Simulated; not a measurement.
# Ga2O3 (C2/m): the host for defect calculations

Aim: the runs on the perfect crystal Ga2O3 (C2/m) that a defect calculation needs first.

Main program and level: unnamed code; plane-wave PAW DFT, PBEsol; relaxation of the host's cell and atoms; PAW set soft_1, in the first sound run; inputs show where later runs differ.

## Step 1: The starting structure

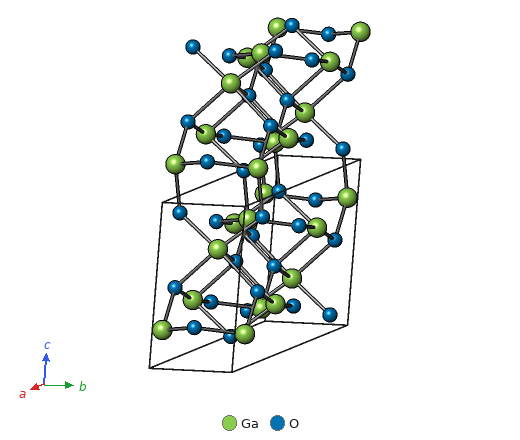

The cell as given, slightly off an axis (gallium green, oxygen blue). 1×1×2 cells are drawn. This picture shows the conventional cell, with its axes. Some periodic images of atoms are drawn too.

## Step 2: Host cell relaxation

Lattice and positions are set free, within the symmetry that the program keeps.

cell/input.yaml

```yaml
crystal:
  lattice:
    - [6.1402367, -1.5237837, 0.0]
    - [6.1402367, 1.5237837, 0.0]
    - [-1.3841309, 0.0, 5.6503489]
  atoms:
    - { symbol: Ga, position: [0.3411617, 0.3411617, 0.68526966] }
    - { symbol: Ga, position: [0.6588383, 0.6588383, 0.31473034] }
    - { symbol: Ga, position: [0.9095256, 0.9095256, 0.205214] }
    - { symbol: Ga, position: [0.0904744, 0.0904744, 0.794786] }
    - { symbol: O, position: [0.50353087, 0.50353087, 0.74333591] }
    - { symbol: O, position: [0.49646913, 0.49646913, 0.25666409] }
    - { symbol: O, position: [0.82662894, 0.82662894, 0.43676984] }
    - { symbol: O, position: [0.17337106, 0.17337106, 0.56323016] }
    - { symbol: O, position: [0.16450498, 0.16450498, 0.10915408] }
    - { symbol: O, position: [0.83549502, 0.83549502, 0.89084592] }
basis:
  ecutwfc: 420
  xc_grid: 2
hamiltonian:
  xc: pbesol
  pseudopotentials: { kind: paw, paw: { folder: soft_1 }, xc_functional: pbe }
kpoints:
  mp_grid: { grid: [9, 9, 5] }
scf:
  occupations: { method: fixed }
  max_iter: 100
relax:
  f_tol: 0.005
  max_steps: 60
  cell: {}
output:
  forces: true
  stress: true
checkpoint:
  write: "../cell.run"
  compress: false
  write_wavefunctions: false
  write_every: 100000
```

The run is started by

```console
$ dft run input.yaml --threads 32 --pin off --max-ram 84787MiB --backend cuda --events-out ev --progress --plain --runs-dir out --max-vram 78GiB
```

Numbers of over 12 decimals in the logs are rounded to 6 here.

The log of the run:

```text
[... repeated set-up lines and file paths are left out, and long positions are rounded to six places ...]
basis.fft_grid_basis auto: the FFT boxes are laid along the combinations [[1, -1, 0], [0, 1, 0], [0, 0, 1]] of the cell's own vectors, 3.048, 6.326 and 5.817 Å long. The dense box has 24×45×40 points. [...]
Engine: dft, aarch64-unknown-linux-gnu
Pseudopotentials: kind: paw
Pseudopotential: Ga, paw, valence charge 13, recommended cutoff 420 eV (normal), soft_1/Ga.paw
Pseudopotential: O, paw, valence charge 6, recommended cutoff 420 eV (normal), soft_1/O.paw
Functional definition: PBEsol
  exchange = pbesol_x
  correlation = pbesol_c
[...]
Crystal: 10 atoms, lattice volume = 105.734 Å³
Basis set: ecut = 420 eV, 2047 PW (Γ), FFT grids on a1−a2, a2, a3, exchange–correlation on 48×90×80 points (8 copies of the dense FFT grid, shifted against one another)
Bands: 54, of which v1, the nominal top of the filled ones, is band 44 counted from 1 (43 counted from 0)
Symmetry: 4 space group operations
Space group: C2/m (ITA 12), of the structure as read, at distance tolerance 4.7e-5 Å
k-points: 115 of 405
Non-local potential: Ga, projectors of the file, l = 0: 2, l = 1: 2, l = 2: 3, l = 3: 1
Non-local potential: O, projectors of the file, l = 0: 2, l = 1: 2, l = 2: 1
PAW form: soft (Blöchl's): semilocal exchange-correlation on the pseudo side does not see the compensation charge
PAW frozen core: Ga, regenerated for the run's functional, and the local potential with it (the file was generated under x = pbe(κ = 0.804, μ = 0.219515), c = pbe(β = 0.066725))
PAW frozen core: O, regenerated for the run's functional, and the local potential with it (the file was generated under x = pbe(κ = 0.804, μ = 0.219515), c = pbe(β = 0.066725))
PAW one-centre angular grid: Ga, 590 points (default); XC on 64 Gauss nodes
PAW one-centre angular grid: O, 110 points (default); XC on 64 Gauss nodes
Initial density: superposition of atomic densities (chi_scale 0.1, normalization cell, long waves kept (reshape's long-wave potential 0.03 eV rms))
Initial wavefunctions: pseudopotential atomic-orbital guess
[...]
Functional: x = pbesol(κ = 0.804, μ = 0.123457), c = pbesol(β = 0.046)
SCF iter   1: F=—  HF=-18344.095752 eV  |Δ(HF+E_count)|=         —  Δρ=1.16e-1  dr2=6.45e0  Hψ=17754
preconditioner: auto → Resta (q_TF=auto, 2.646 Å⁻¹)  ε∞=4.3  [insulator: Δε(μ)=2.633 eV  Ē_g=18.692 eV  n_scr=34 (ndim 8)  ℏωp=33.9 eV  f_vac=0.000  ε∞_Penn≈4.3]
SCF iter   2: F=—  HF=-18342.458576 eV  |Δ(HF+E_count)|=    1.64e0  Δρ=5.24e-2  dr2=1.36e0  Hψ=11931
SCF iter   3: F=—  HF=-18341.930034 eV  |Δ(HF+E_count)|=   5.29e-1  Δρ=1.52e-2  dr2=1.80e-1  Hψ=9556
automatic band count: iteration 3 solves 52 bands in place of 54: the levels show a gap, and the empty bands left out lie too high to hold charge; the band table lists the bands solved (type scf.n_extra_bands for more)
SCF iter   4: F=—  HF=-18341.852786 eV  |Δ(HF+E_count)|=   7.72e-2  Δρ=4.56e-3  dr2=1.75e-2  Hψ=10298
[...]
SCF iter   7: F=—  HF=-18341.865986 eV  |Δ(HF+E_count)|=   1.01e-4  Δρ=2.03e-4  dr2=3.48e-5  Hψ=10629
automatic band count: iteration 7 solves 51 bands in place of 52: the levels show a gap, and the empty bands left out lie too high to hold charge; the band table lists the bands solved (type scf.n_extra_bands for more)
SCF iter   8: F=—  HF=-18341.866351 eV  |Δ(HF+E_count)|=   3.65e-4  Δρ=9.54e-5  dr2=6.73e-6  Hψ=10612
[...]
SCF iter  10: F=-18341.866350 eV  HF=-18341.866350 eV  |Δ(HF+E_count)|=   1.21e-7  Δρ=5.59e-6  dr2=2.60e-8  Hψ=21224
SCF 1 converged in 10 iterations: F = -18341.866350 eV  dr2 = 2.60e-8
  greatest PAW one-centre occupation: 0.998 electrons in one spin orbital (limit 2), on the Ga atom at site 0 (counted from 0), in its partial waves of l = 2
relax step   1: F+E_penalty+E_count = -18341.86635041 eV  Δ(F+E_penalty+E_count) = +0.000e0 eV  max|allowed force component| = 6.936e-2 eV/Å  Δτ_max = 0.0000 Å  P = -0.157 GPa  Ω = 105.734 Å³  (10 SCF iters, dr2 threshold 1.00e-7 eV, accepted)
[... the SCF cycles and remarks between the steps are left out from here to the last step ...]
relax step   2: F+E_penalty+E_count = -18341.86738102 eV  Δ(F+E_penalty+E_count) = -1.031e-3 eV  max|allowed force component| = 2.571e-2 eV/Å  Δτ_max = 0.0061 Å  P = -0.024 GPa  Ω = 105.628 Å³  energy of the carried Pulay correction = +3.168e-4 eV  (5 SCF iters, dr2 threshold 3.01e-7 eV, accepted)
relax step   3: F+E_penalty+E_count = -18341.86756738 eV  Δ(F+E_penalty+E_count) = -1.864e-4 eV  max|allowed force component| = 1.169e-2 eV/Å  Δτ_max = 0.0023 Å  P = +0.009 GPa  Ω = 105.598 Å³  energy of the carried Pulay correction = +4.072e-4 eV  (5 SCF iters, dr2 threshold 8.08e-8 eV, accepted)
relax step   4: F+E_penalty+E_count = -18341.86759572 eV  Δ(F+E_penalty+E_count) = -2.834e-5 eV  max|allowed force component| = 4.025e-3 eV/Å  Δτ_max = 0.0017 Å  P = +0.001 GPa  Ω = 105.600 Å³  energy of the carried Pulay correction = +4.012e-4 eV  (6 SCF iters, dr2 threshold 1.56e-8 eV, accepted)
[...]
iter 1 solved again at ethr=2.65e-8 eV; its pass at ethr=3.10e-3 eV (dr2=2.33e-5 eV) is discarded
SCF iter   1: F=—  HF=-18341.866758 eV  |Δ(HF+E_count)|=         —  Δρ=1.30e-5  dr2=3.08e-8  Hψ=35722
[...]
SCF iter   2: F=—  HF=-18341.867153 eV  |Δ(HF+E_count)|=   3.95e-4  Δρ=6.71e-6  dr2=1.13e-8  Hψ=10626
SCF iter   3: F=—  HF=-18341.867153 eV  |Δ(HF+E_count)|=   8.87e-9  Δρ=2.65e-6  dr2=1.45e-9  Hψ=10201
SCF iter   4: F=—  HF=-18341.867153 eV  |Δ(HF+E_count)|=   1.25e-9  Δρ=4.05e-7  dr2=1.28e-10  Hψ=10553
SCF iter   5: F=-18341.867153 eV  HF=-18341.867153 eV  |Δ(HF+E_count)|=  3.27e-11  Δρ=1.60e-7  dr2=2.71e-11  Hψ=29546
SCF 5 converged in 5 iterations: F = -18341.867153 eV  dr2 = 2.71e-11
relax step   5: F+E_penalty+E_count = -18341.86715300 eV  Δ(F+E_penalty+E_count) = +4.427e-4 eV  max|allowed force component| = 4.038e-3 eV/Å  Δτ_max = 0.0000 Å  P = -0.006 GPa  Ω = 105.600 Å³  stress off target by 1.53e-2 GPa  SCF on the basis re-selected at this cell (its energy is not comparable with the rows above)  (5 SCF iters)
basis re-selected at this cell: Δ(F+E_penalty+E_count) = +4.427e-4 eV, ΔP = -0.007 GPa vs the last step (what re-selecting the basis moved, of the pressure what is left beyond the Pulay correction that the steps carried, after the strain that the cell walked [...]
SCF converged after 5 iterations
Free energy (F): -18341.867153 eV
Harris-Foulkes:  -18341.867153 eV  (|F-HF|=1.09e-11)
Internal energy: -18341.867153 eV  (E = F + TS)
E sigma→0 (E₀):  -18341.867153 eV
Fermi energy:    7.896301 eV
--- Per-component energies (eV) ---
  E_band       = -117.497854
  E_kinetic    = 1459.548086
  E_local      = -7006.174224  (includes V_loc(G=0)·N_el)
  E_nonlocal   = -27.710326
  E_hartree    = 4086.600159
  E_xc         = -669.816607
  E_vxc        = -762.543904  (∫ρ·V_xc dr)
  E_paw        = -8788.293074  (= ΣΔE_a)
  E_vpaw       = -1953.821545  (= ΣTr[D̂ρ^β])
  E_aug_tail   = 0.003682  (compensation charges beyond the density's cutoff)
  E_ewald      = -7399.688492
  E_core_change = 3.663644  (= ΣΔE_core)
  E_smearing   = -0.000000  (= −TS)
  E_closure    = -0.000000  (closes the sum)
  Σ components = -18341.867153   (vs F -18341.867153, Δ=0.00e0)
--- Forces (eV/Å), atoms counted from 1 ---
  atom   1  Ga    -0.00226740     0.00000000     0.00403790
  atom   2  Ga     0.00226740     0.00000000    -0.00403790
  atom   3  Ga     0.00247832     0.00000000     0.00227103
  atom   4  Ga    -0.00247832     0.00000000    -0.00227103
  atom   5  O     -0.00026092     0.00000000     0.00039603
  atom   6  O      0.00026092     0.00000000    -0.00039603
  [... 4 more lines of this table ...]
  max |Σ_I F_I| component: 8.67e-19 eV/Å
--- Stress (GPa, compression-positive) ---
       -0.003692       0.000000      -0.013438
        0.000000      -0.014087       0.000000
       -0.013438       0.000000       0.000169
  P = ⅓ Tr σ = -0.0059 GPa (-0.059 kbar)
--- Band table (eV; the first three rows and the last of 115) ---
  k-point 0: bands = ["-10.9315", "-9.7516", "-9.7327", "-9.6286", "-9.1420", "-9.1359", "-5.0401", "-5.0069", "-5.0015", "-4.9521", [... rest cut ...]
  k-point 1: bands = ["-10.8599", "-9.8945", "-9.7385", "-9.5627", "-9.2017", "-9.0918", "-5.0289", "-5.0082", "-5.0025", "-4.9503", [... rest cut ...]
--- Relaxed structure (4 steps of the walk, 4 accepted, 1 SCFs on fresh bases) ---
  F+E_penalty+E_count = -18341.86715300 eV   max|allowed force component| = 4.038e-3 eV/Å   (the final SCF, on the basis selected at the relaxed cell)
  cell:  # Å, volume = 105.5998 Å³
    - [6.138979, -1.523649, 0.00393443]
    - [6.138979, 1.523649, 0.00393443]
    - [-1.380227, -3.3618280307896437e-19, 5.643958]
  atoms:
    - { symbol: Ga, position: [0.341276, 0.341276, 0.685440] }
    - { symbol: Ga, position: [0.658724, 0.658724, 0.314560] }
    - { symbol: Ga, position: [0.909492, 0.909492, 0.204603] }
    - { symbol: Ga, position: [0.090508, 0.090508, 0.795397] }
    - { symbol: O, position: [0.503788, 0.503788, 0.744085] }
    - { symbol: O, position: [0.496212, 0.496212, 0.255915] }
  [... 4 more lines of this table ...]
```

Wall time 4.8 s (1 × NVIDIA GB200 with 32 threads of Arm Neoverse V2, shared host); peak memory 1 GiB; 19 s of CPU time.

The steps of the relaxation:

```
step  energy less that of the first step (eV)  largest force component (eV/Å)  pressure (GPa)  volume (Å³)
   1                                   0.0000                          0.0694           -0.16       105.73
   2                                  -0.0010                          0.0257           -0.02       105.63
   3                                  -0.0012                          0.0117            0.01       105.60
   4                                  -0.0012                          0.0040            0.00       105.60
  5*                                  -0.0008                          0.0040           -0.01       105.60
```

Relaxation steps marked * repeat the geometry before them on a plane-wave basis chosen anew for their cell, so energy and pressure can jump there.

The run keeps the 4 symmetry operations that it works with, so distortions that break them were not tested.

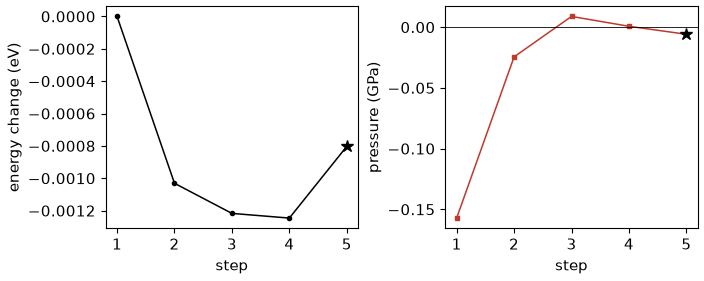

Energy and pressure along the relaxation. Stars mark steps on a basis chosen anew.

```
     cell as run  before   after  change
           a (Å)   6.326   6.325  -0.0 %
           b (Å)   6.326   6.325  -0.0 %
           c (Å)   5.817   5.810  -0.1 %
           α (°)  103.35  103.29  -0.1 %
           β (°)  103.35  103.29  -0.1 %
volume (Å³/atom)   10.57   10.56  -0.1 %
```

Numbers from this step:

```
pressure : -0.005870 GPa
```

The cell shrank by 0.1 % in volume. First to last step the energy falls by 0.001 eV, across changes of basis; the largest move, 0.009 Å, is that of O10 and 1 other atom alike.

## Step 3: Dielectric tensors of the host

The response to a uniform electric field gives the electronic dielectric tensor.

This step: plane-wave PAW DFPT, PBEsol; dielectric tensors, Born charges and zone-centre modes of the host; PAW set soft_1.

eps/input.yaml

```yaml
crystal:
  lattice:
    - [6.1389790983, -1.5236491004, 0.0039344338]
    - [6.1389790983, 1.5236491004, 0.0039344338]
    - [-1.3802268796, 0.0, 5.6439576092]
  atoms:
    - { symbol: Ga, position: [0.3412764858, 0.3412764858, 0.6854403771] }
    - { symbol: Ga, position: [0.6587235142, 0.6587235142, 0.3145596229] }
    - { symbol: Ga, position: [0.9094922641, 0.9094922641, 0.2046026177] }
    - { symbol: Ga, position: [0.0905077359, 0.0905077359, 0.7953973823] }
    - { symbol: O, position: [0.5037884346, 0.5037884346, 0.7440849188] }
    - { symbol: O, position: [0.4962115654, 0.4962115654, 0.2559150812] }
    - { symbol: O, position: [0.8267873152, 0.8267873152, 0.4372393251] }
    - { symbol: O, position: [0.1732126848, 0.1732126848, 0.5627606749] }
    - { symbol: O, position: [0.1652740744, 0.1652740744, 0.1095265368] }
    - { symbol: O, position: [0.8347259256, 0.8347259256, 0.8904734632] }
basis:
  ecutwfc: 420
hamiltonian:
  xc: pbesol
  pseudopotentials: { kind: paw, paw: { folder: soft_1 }, xc_functional: pbe }
kpoints:
  mp_grid: { grid: [8, 8, 4] }
scf:
  occupations: { method: fixed }
  max_iter: 100
phonons:
  method: dfpt
  dielectric: true
  rigid_motions: translations
```

The log of the run:

```text
[...]
Crystal: 10 atoms, lattice volume = 105.600 Å³
Basis set: ecut = 420 eV, 2045 PW (Γ), exchange–correlation on 90×90×80 points (8 copies of the dense FFT grid, shifted against one another)
Bands: 54, of which v1, the nominal top of the filled ones, is band 44 counted from 1 (43 counted from 0)
Symmetry: 4 space group operations
k-points: 132 of 256 (irreducible under 1 space group operation, time reversal used)
[...]
SCF iter   1: F=—  HF=-18344.096144 eV  |Δ(HF+E_count)|=         —  Δρ=1.16e-1  dr2=6.45e0  Hψ=20872
[...]
SCF iter   2: F=—  HF=-18342.459636 eV  |Δ(HF+E_count)|=    1.64e0  Δρ=5.24e-2  dr2=1.36e0  Hψ=13819
[...]
SCF iter  13: F=-18341.866998 eV  HF=-18341.866998 eV  |Δ(HF+E_count)|=  2.18e-11  Δρ=1.57e-7  dr2=1.89e-11  Hψ=40550
SCF 1 converged in 13 iterations: F = -18341.866998 eV  dr2 = 1.89e-11
[...]
the response reads at least the filled bands of the reference SCF and the lowest empty band at each k-point, and that SCF's band table does not vouch for those bands. The notice of the band table in this run's record says why
[...]
NSCF: frozen V_eff on 1 k-points
[...]
NSCF: frozen V_eff on 78 k-points, pencils in batches of 32, up to order 216
[...]
DFPT response loops at q = (0, 0, 0) (fractional): preconditioner auto → Resta (q_TF=auto, 2.647 Å⁻¹)  ε∞=5.2 (no band partly filled); β = 1.00, the filter's whole step (`scf.mixing.beta` (0.50) is not read by the response loops at its default; [...]
[...]
DFPT response loops at Γ: preconditioner auto → Resta (q_TF=auto, 2.647 Å⁻¹)  ε∞=5.2 (no band partly filled); β = 1.00, the filter's whole step (`scf.mixing.beta` (0.50) is not read by the response loops at its default; [...]
── the response to a field inside a basis, on 10×10×6 k-points: an SCF that follows is theirs, and a resumed run solves both again ──
[...]
Bands: 45, of which v1, the nominal top of the filled ones, is band 44 counted from 1 (43 counted from 0)
k-points: 165 of 600
[...]
Eigensolver: Dense (165 Hₖ)
SCF iter   1: F=—  HF=-18341.691028 eV  |Δ(HF+E_count)|=         —  Δρ=8.24e-4  dr2=1.70e-4
[...]
SCF 1 converged in 6 iterations: F = -18341.691150 eV  dr2 = 7.46e-9
[...]
SCF converged after 13 iterations
[...]
-1.44588   -0.00000   -0.05883
        -0.00000   -2.10533   -0.00000
        -0.03339   -0.00000   -2.51161
    site 9:
        -1.44588   -0.00000   -0.05883
        -0.00000   -2.10533   -0.00000
        -0.03339   -0.00000   -2.51161
  Z* charge neutrality: 1.995e-2 e pre-enforcement
  solved inside a basis spanned on kpoints, on 10×10×6 k-points, its susceptibility summed on 14×14×8: ε∞ is read to err by 1.7e-2, Z* by 2.1e-2 e (field_mesh: kpoints solves on kpoints); Z* is corrected for what the basis lacks
  optical modes at Γ without the LO–TO term, one row a degenerate level:
      ω (cm⁻¹)  modes    IR ((D/Å)²/amu)
        106.04      1             0.0000
        108.05      1             0.0000
        141.59      1             0.0000
        147.52      1             0.1267
        159.95      1             0.0000
        188.51      1            11.2133
        188.84      1             0.0000
        246.16      1             8.1598
        268.48      1             0.6177
        294.67      1            14.4162
        307.33      1             0.0000
        336.70      1             0.0000
        342.70      1             0.0000
        344.40      1             5.1553
        382.72      1             0.0000
        412.92      1            29.5274
        436.40      1            24.3838
        450.74      1             0.0000
        461.48      1             0.0000
        548.52      1            32.2937
        603.33      1             0.0000
        629.91      1             0.0000
        631.11      1             0.0000
        640.08      1            13.2580
        661.49      1             8.5905
        714.04      1             4.6695
        733.30      1             0.0000
  optical modes at Γ + LO–TO along q̂ = [1.0000, 0.0000, 0.0000]:
      ω (cm⁻¹)  modes    IR ((D/Å)²/amu)
        106.04      1             0.0000
        108.05      1             0.0000
        141.59      1             0.0000
        147.52      1             0.1267
        159.95      1             0.0000
        188.84      1             0.0000
        191.03      1            10.7489
[...]
optical modes at Γ + LO–TO along q̂ = [0.0000, 1.0000, 0.0000]:
      ω (cm⁻¹)  modes    IR ((D/Å)²/amu)
[...]
optical modes at Γ + LO–TO along q̂ = [0.0000, 0.0000, 1.0000]:
      ω (cm⁻¹)  modes    IR ((D/Å)²/amu)
[...]
436.40      1            24.3838
        450.74      1             0.0000
        457.84      1            23.2530
        461.48      1             0.0000
        603.33      1             0.0000
        629.91      1             0.0000
        631.11      1             0.0000
        632.50      1            21.4866
        640.08      1            13.2580
        677.27      1             7.4136
        733.30      1             0.0000
        759.03      1            29.7135
```

The job ended after 29 s (1 × NVIDIA GB200 with 32 threads; peak memory 5.6 GiB; 4.5 min of CPU time).

In the SCF lines HF is the Harris–Foulkes energy and dr2 the Hartree energy of the density residual, in eV; the loop may stop once dr2 is under the threshold and the program's other checks hold. Hψ counts applications of the Hamiltonian.

Electronic dielectric tensor:

```
4.10 0.00 0.00
0.00 4.20 0.00
0.00 0.00 4.21
```

Static dielectric tensor:

```
11.09  0.00 -0.77
 0.00 10.92  0.00
-0.77  0.00 13.61
```

The principal values of the electronic dielectric tensor are 4.10, 4.20 and 4.21. The principal values of the static dielectric tensor are 10.87, 10.92 and 13.83.

[end of part 1 of 2]

[Logs are printed without paths, hosts, clocks, repeated set-up lines and the standing remarks that a program may print on its own settings, such as how far it seeks lower states.]

[Hosts, paths, dates, database ids (printed as entryN), source tags and the programs' standing remarks are cut or masked in the printed files.]

[Runs of the host that timed out are not shown.]

[For some hosts the program warned that the k-mesh of the response run may be too coarse for force constants and the static dielectric constant; such warnings are not always shown.]

[The program warned that the k-mesh of a response run behind this text may be too coarse: force constants, and the static dielectric constant and all else formed from them, are not shown converged.]
